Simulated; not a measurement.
## Geometry relaxation, with input and output: CH₃OSe (charge −1)

The run: geometry relaxation of CH₃OSe, charge −1. Method and program: RKS PBE0-D4/def2-TZVPD.

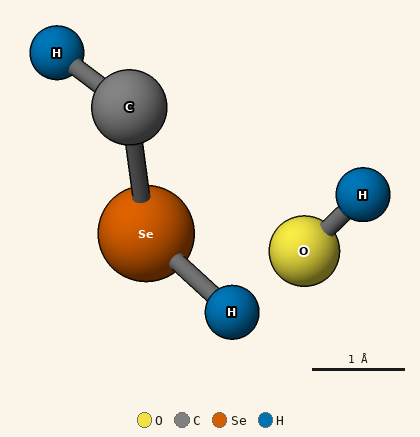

*The structure as given in the input (ball-and-stick view, seen at a tilt).*

## Input file
```yaml
crystal:
  periodic: [false, false, false]
  atoms:
    - {symbol: O, position_ang: [-1.316462, -0.740713, -1.283549]}
    - {symbol: C, position_ang: [0.911860, 0.505592, 1.341655]}
    - {symbol: Se, position_ang: [0.507904, 0.400792, -0.423592]}
    - {symbol: H, position_ang: [-1.859029, -0.798231, -0.472538]}
    - {symbol: H, position_ang: [-0.469745, 1.537991, -0.506710]}
    - {symbol: H, position_ang: [1.727845, -0.277190, 1.384337]}
basis:
  gaussian: {orbitals: def2-TZVPD}
total_charge: -1
hamiltonian: {xc: pbe0, dispersion: d4}
relax: {f_tol: 0.005, max_steps: 200}
```

Machine: 2 threads of Arm Neoverse V1, 23 GiB of memory available, shared host.

Command:
```bash
dft run in.yaml --threads 2 --pin off --events-out ev --progress --plain --max-ram 4352MiB
```

## What the program printed
```
Functional definition: PBE0
  name "PBE0"
  cite "Adamo & Barone, J. Chem. Phys. 110, 6158 (1999) doi:10.1063/1.478522"
  cite "Perdew, Burke & Ernzerhof, Phys. Rev. Lett. 77, 3865 (1996) doi:10.1103/PhysRevLett.77.3865"
  parent pbe
  parameter a = 0.25
  parameter kappa = 0.804
  parameter beta = 0.06672455060314922
  exchange = (1 - a)*pbe_x(kappa = kappa, mu = beta*pi^2/3) + a*exact_x
  correlation = pbe_c(beta = beta)
964 factors; their error is unknown
mean field evaluation 1: about -68462.2956 eV, gradient 5.4e1 eV
mean field evaluation 2: about -68425.4682 eV, gradient 1.1e2 eV
mean field evaluation 4: about -68468.4625 eV, gradient 2.0e1 eV
mean field evaluation 8: about -68469.2815 eV, gradient 5.3e-2 eV
mean field evaluation 16: about -68469.5692 eV, gradient 4.4e-5 eV
mean field -68469.56916566 eV, -2516.2102564970 hartree, gradient 4.4e-5 eV, S^2 0.000000; 0 other end points of the search recorded, 0 dependent functions left out
the calculation of the forces begins
reference -68469.56920840 eV, -2516.2102580677 hartree; 26, 26 occupied and 135, 135 virtual orbitals, 964 factors
relax step   1: F+E_penalty+E_count = -68469.66068873 eV  Δ(F+E_penalty+E_count) = +0.000e0 eV  max|allowed force component| = 6.573e-1 eV/Å  Δτ_max = 0.0000 Å  (29 SCF iters, accepted)
these checks for a lower state are left out or cut short: starts, cluster_reference, orbital_swaps, neighbouring_geometries, increment
964 factors; their error is unknown
mean field -68469.59814952 eV, -2516.2113216343 hartree, gradient 2.6e-5 eV, S^2 0.000000; 0 other end points of the search recorded, 0 dependent functions left out
the calculation of the forces begins
reference -68469.59819217 eV, -2516.2113232016 hartree; 26, 26 occupied and 135, 135 virtual orbitals, 964 factors
relax step   2: F+E_penalty+E_count = -68469.69015328 eV  Δ(F+E_penalty+E_count) = -2.946e-2 eV  max|allowed force component| = 2.917e-1 eV/Å  Δτ_max = 0.0606 Å  (36 SCF iters, accepted)
these checks for a lower state are left out or cut short: starts, cluster_reference, orbital_swaps, neighbouring_geometries, increment
964 factors; their error is unknown
mean field -68469.60105666 eV, -2516.2114284697 hartree, gradient 2.4e-5 eV, S^2 0.000000; 0 other end points of the search recorded, 0 dependent functions left out
the calculation of the forces begins
reference -68469.60109928 eV, -2516.2114300362 hartree; 26, 26 occupied and 135, 135 virtual orbitals, 964 factors
relax step   3: F+E_penalty+E_count = -68469.69350453 eV  Δ(F+E_penalty+E_count) = -3.351e-3 eV  max|allowed force component| = 1.373e-1 eV/Å  Δτ_max = 0.0423 Å  (34 SCF iters, accepted)
these checks for a lower state are left out or cut short: starts, cluster_reference, orbital_swaps, neighbouring_geometries, increment
964 factors; their error is unknown
mean field evaluation 32: about -68469.2937 eV, gradient 4.3e0 eV
mean field -68469.60442286 eV, -2516.2115521754 hartree, gradient 1.6e-5 eV, S^2 0.000000; 0 other end points of the search recorded, 0 dependent functions left out
the calculation of the forces begins
reference -68469.60446554 eV, -2516.2115537439 hartree; 26, 26 occupied and 135, 135 virtual orbitals, 964 factors
relax step   4: F+E_penalty+E_count = -68469.69718495 eV  Δ(F+E_penalty+E_count) = -3.680e-3 eV  max|allowed force component| = 1.139e-1 eV/Å  Δτ_max = 0.0433 Å  (35 SCF iters, accepted)
these checks for a lower state are left out or cut short: starts, cluster_reference, orbital_swaps, neighbouring_geometries, increment
964 factors; their error is unknown
mean field -68469.60581243 eV, -2516.2116032410 hartree, gradient 1.0e-5 eV, S^2 0.000000; 0 other end points of the search recorded, 0 dependent functions left out
the calculation of the forces begins
reference -68469.60585506 eV, -2516.2116048078 hartree; 26, 26 occupied and 135, 135 virtual orbitals, 964 factors
relax step   5: F+E_penalty+E_count = -68469.69868058 eV  Δ(F+E_penalty+E_count) = -1.496e-3 eV  max|allowed force component| = 5.746e-2 eV/Å  Δτ_max = 0.0168 Å  (36 SCF iters, accepted)
these checks for a lower state are left out or cut short: starts, cluster_reference, orbital_swaps, neighbouring_geometries, increment
964 factors; their error is unknown
mean field -68469.60613228 eV, -2516.2116149955 hartree, gradient 1.2e-5 eV, S^2 0.000000; 0 other end points of the search recorded, 0 dependent functions left out
the calculation of the forces begins
reference -68469.60617487 eV, -2516.2116165605 hartree; 26, 26 occupied and 135, 135 virtual orbitals, 964 factors
relax step   6: F+E_penalty+E_count = -68469.69925336 eV  Δ(F+E_penalty+E_count) = -5.728e-4 eV  max|allowed force component| = 2.254e-2 eV/Å  Δτ_max = 0.0168 Å  (38 SCF iters, accepted)
these checks for a lower state are left out or cut short: starts, cluster_reference, orbital_swaps, neighbouring_geometries, increment
964 factors; their error is unknown
mean field -68469.60610620 eV, -2516.2116140370 hartree, gradient 1.1e-5 eV, S^2 0.000000; 0 other end points of the search recorded, 0 dependent functions left out
the calculation of the forces begins
reference -68469.60614877 eV, -2516.2116156014 hartree; 26, 26 occupied and 135, 135 virtual orbitals, 964 factors
relax step   7: F+E_penalty+E_count = -68469.69934180 eV  Δ(F+E_penalty+E_count) = -8.844e-5 eV  max|allowed force component| = 9.523e-3 eV/Å  Δτ_max = 0.0080 Å  (36 SCF iters, accepted)
these checks for a lower state are left out or cut short: starts, cluster_reference, orbital_swaps, neighbouring_geometries, increment
964 factors; their error is unknown
mean field evaluation 64: about -68469.6061 eV, gradient 3.4e-3 eV
mean field -68469.60609683 eV, -2516.2116136925 hartree, gradient 9.5e-6 eV, S^2 0.000000; 0 other end points of the search recorded, 0 dependent functions left out
the calculation of the forces begins
reference -68469.60613939 eV, -2516.2116152568 hartree; 26, 26 occupied and 135, 135 virtual orbitals, 964 factors
relax step   8: F+E_penalty+E_count = -68469.69935596 eV  Δ(F+E_penalty+E_count) = -1.416e-5 eV  max|allowed force component| = 3.176e-3 eV/Å  Δτ_max = 0.0030 Å  (39 SCF iters, accepted)
```

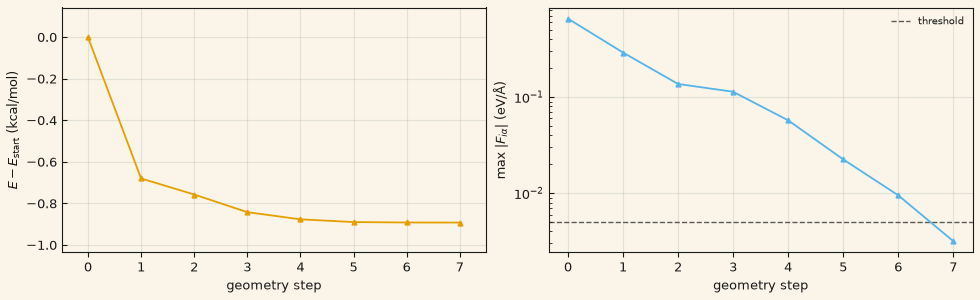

*Progress of the relaxation, step by step (the first geometry is step 0 here and step 1 in the log).*

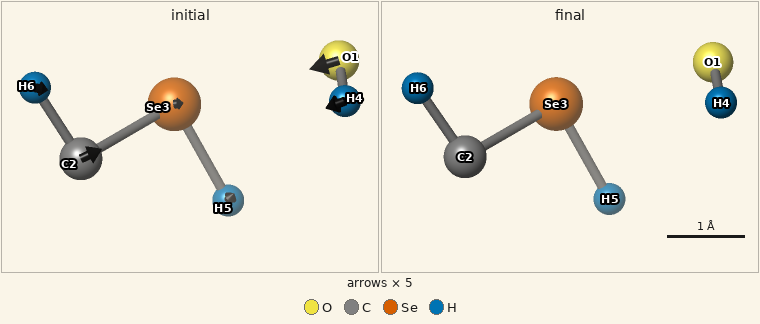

*Before (left) and after (right) the relaxation, at one scale (ball-and-stick view, seen at a tilt). The black arrows give the displacements, magnified 5 times.*

After 7 geometry steps the energy has fallen by 0.89 kcal/mol. The largest force component goes from 0.66 to 0.0032 eV/Å. O1 moves most after the best rigid fit: 0.082 Å. Largest moves by element: O 0.082 Å, C 0.062 Å, H 0.059 Å, Se 0.025 Å. Among the contacts that change: C2–Se3 1.814 → 1.783 Å, Se3–H5 1.502 → 1.482 Å, C2–H6 1.132 → 1.113 Å, O1–H4 0.977 → 0.964 Å. (Atoms are counted from 1 in the order of the input.)

```
964 factors; their error is unknown
mean field -68469.60609683 eV, -2516.2116136925 hartree, gradient 9.2e-6 eV, S^2 0.000000; 1 other end points of the search recorded, 0 dependent functions left out
the calculation of the forces begins
reference -68469.60613939 eV, -2516.2116152568 hartree; 26, 26 occupied and 135, 135 virtual orbitals, 964 factors
Total energy: -68469.69939852 eV, -2516.2150424666 hartree
Atom 0 at    -1.257443    -0.709804    -1.235237 Å, force    -0.002966    -0.000556     0.000718 eV/Å
Atom 1 at     0.872118     0.473314     1.306922 Å, force    -0.000340     0.000184    -0.000235 eV/Å
Atom 2 at     0.486449     0.390089    -0.432280 Å, force    -0.002403     0.002375    -0.003176 eV/Å
Atom 3 at    -1.815964    -0.764556    -0.451643 Å, force     0.002418     0.000317    -0.001345 eV/Å
Atom 4 at    -0.480858     1.509783    -0.510497 Å, force     0.002892    -0.002716     0.002025 eV/Å
Atom 5 at     1.698072    -0.270585     1.362337 Å, force     0.000399     0.000396     0.002013 eV/Å
Dipole moment:     0.366366     0.257403    -0.334111 e Å
```

## Trajectory as extended XYZ (Å, eV, eV/Å), 8 frames, from step=1 to step=8
```
6
Properties=species:S:1:pos:R:3:forces:R:3 step=1 energy=-68469.66069
O    -1.3165   -0.7407   -1.2835   -0.1865   0.1152   0.6573
C     0.9119    0.5056    1.3417    0.1661  -0.3382  -0.6501
Se    0.5079    0.4008   -0.4236   -0.3001   0.2014   0.5388
H    -1.8590   -0.7982   -0.4725    0.3723   0.0370  -0.5731
H    -0.4697    1.5380   -0.5067    0.2744  -0.3505   0.0477
H     1.7278   -0.2772    1.3843   -0.3262   0.3351  -0.0206
6
Properties=species:S:1:pos:R:3:forces:R:3 step=2 energy=-68469.69015
O    -1.3055   -0.7068   -1.2782    0.0066   0.0204   0.2177
C     0.9052    0.5047    1.3309    0.1487  -0.2075  -0.2917
Se    0.4993    0.3664   -0.4150   -0.1569   0.1336   0.2122
H    -1.8570   -0.7712   -0.4863    0.0898   0.0068  -0.1598
H    -0.4768    1.4799   -0.4908    0.0556  -0.0633  -0.0422
H     1.7373   -0.2448    1.3790   -0.1438   0.1100   0.0637
6
Properties=species:S:1:pos:R:3:forces:R:3 step=3 energy=-68469.69351
O    -1.2830   -0.6965   -1.2578    0.0461  -0.0050  -0.0359
C     0.9183    0.5124    1.3138   -0.0941  -0.1101  -0.0295
Se    0.4854    0.3808   -0.4161    0.1046  -0.1236  -0.0052
H    -1.8397   -0.7817   -0.4780   -0.0645  -0.0070   0.0661
H    -0.4851    1.4870   -0.5016   -0.0177   0.1373   0.0239
H     1.7065   -0.2737    1.3793    0.0256   0.1084  -0.0195
6
Properties=species:S:1:pos:R:3:forces:R:3 step=4 energy=-68469.69718
O    -1.2760   -0.7015   -1.2489    0.0790  -0.0051  -0.0749
C     0.8883    0.4814    1.3180    0.0638  -0.0178  -0.0090
Se    0.4849    0.3786   -0.4181    0.1139  -0.1028  -0.0221
H    -1.8455   -0.7699   -0.4771   -0.0556   0.0017   0.0910
H    -0.4772    1.4918   -0.5067   -0.0967   0.0946   0.0294
H     1.7280   -0.2521    1.3725   -0.1044   0.0294  -0.0145
6
Properties=species:S:1:pos:R:3:forces:R:3 step=5 energy=-68469.69868
O    -1.2709   -0.7049   -1.2457    0.0252  -0.0041  -0.0074
C     0.8870    0.4837    1.3144    0.0357  -0.0396  -0.0194
Se    0.4870    0.3831   -0.4225    0.0305  -0.0380  -0.0080
H    -1.8365   -0.7711   -0.4688   -0.0069   0.0057   0.0202
H    -0.4789    1.4993   -0.5070   -0.0271   0.0366   0.0161
H     1.7147   -0.2619    1.3692   -0.0575   0.0394  -0.0014
6
Properties=species:S:1:pos:R:3:forces:R:3 step=6 energy=-68469.69925
O    -1.2615   -0.7081   -1.2386   -0.0058  -0.0054   0.0104
C     0.8786    0.4787    1.3094    0.0124  -0.0225   0.0015
Se    0.4873    0.3875   -0.4284   -0.0135   0.0048  -0.0160
H    -1.8241   -0.7677   -0.4581    0.0111   0.0049  -0.0074
H    -0.4805    1.5064   -0.5089    0.0078   0.0002   0.0045
H     1.7026   -0.2686    1.3642   -0.0122   0.0182   0.0070
6
Properties=species:S:1:pos:R:3:forces:R:3 step=7 energy=-68469.69934
O    -1.2577   -0.7099   -1.2357   -0.0078  -0.0026   0.0065
C     0.8736    0.4745    1.3076    0.0043  -0.0061   0.0022
Se    0.4866    0.3894   -0.4312   -0.0094   0.0086  -0.0095
H    -1.8183   -0.7648   -0.4534    0.0079   0.0019  -0.0068
H    -0.4810    1.5092   -0.5101    0.0075  -0.0065   0.0026
H     1.6992   -0.2701    1.3623   -0.0024   0.0048   0.0050
6
Properties=species:S:1:pos:R:3:forces:R:3 step=8 energy=-68469.69936
O    -1.2574   -0.7098   -1.2352   -0.0030  -0.0006   0.0007
C     0.8721    0.4733    1.3069   -0.0003   0.0002  -0.0002
Se    0.4864    0.3901   -0.4323   -0.0024   0.0024  -0.0032
H    -1.8160   -0.7646   -0.4516    0.0024   0.0003  -0.0013
H    -0.4809    1.5098   -0.5105    0.0029  -0.0027   0.0020
H     1.6981   -0.2706    1.3623    0.0004   0.0004   0.0020
```

## Results in brief

- outcome: converged
- total energy: −68469.6994 eV
- mean-field energy: −68469.6061 eV
- dispersion energy: −0.0933 eV
- SCF solution under orbital rotations: stable
- largest force (length of the vector) at the end: 0.005 eV/Å
- wall time: 30 s (CPU time 59 s)
- peak memory: 0.34 GiB
